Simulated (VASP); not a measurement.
```
Ta
1.0
     2.11024    0.00272    2.09204
     0.00572    2.12517    2.08905
    -2.10472   -2.12864    4.17585
Ta
2
Direct
  0.24742 0.22432 0.25732
  0.75258 0.77568 0.74268
```

Space group P-1; changed on purpose from its base cell (all atoms moved at random, sigma 0.05 A a component, cell strained at random, sigma 0.01); not relaxed (largest force 0.9 eV/Å).

Theory: VASP, VASP Kohn-Sham DFT of a periodic cell, PBE, VASP PAW PBE potentials, recommended.

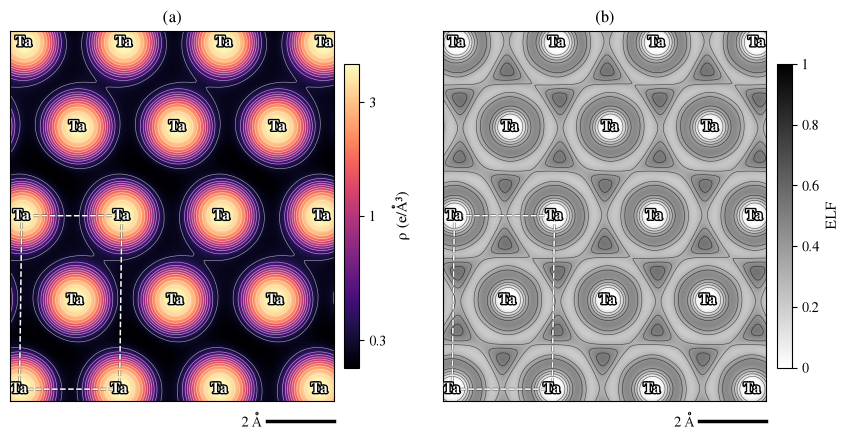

Ta. (a) valence charge density (pseudo); (b) ELF on the (101) plane of the conventional cell.

The density is the valence pseudo-density of a PAW calculation; it isn't the true density close to the nuclei.

Describe what can be read from this map.

Atoms in the plane: Ta.
Ta–Ta (2.87 Å): ρ at the midpoint is about 0.3 e/Å³; the ELF is about 0.30 at the midpoint; no shared electron pair shows on this line.
Ta–Ta (2.98 Å): the density is about 0.27 e/Å³ at the midpoint; the ELF is about 0.30 at the midpoint.
Ta–Ta (3.13 Å): ρ is about 0.23 e/Å³ halfway; the ELF is about 0.35 at the midpoint.
Between the atoms the lowest density in this plane is 0.23 e/Å³.

Run time: the PBE single point behind this (2 atoms in its input) took 2.6 min on one MPI rank of Intel Xeon Platinum 8488C (Sapphire Rapids). The command was `mpirun -np 1 vasp_std > vasp.out`. The host was shared with other jobs.
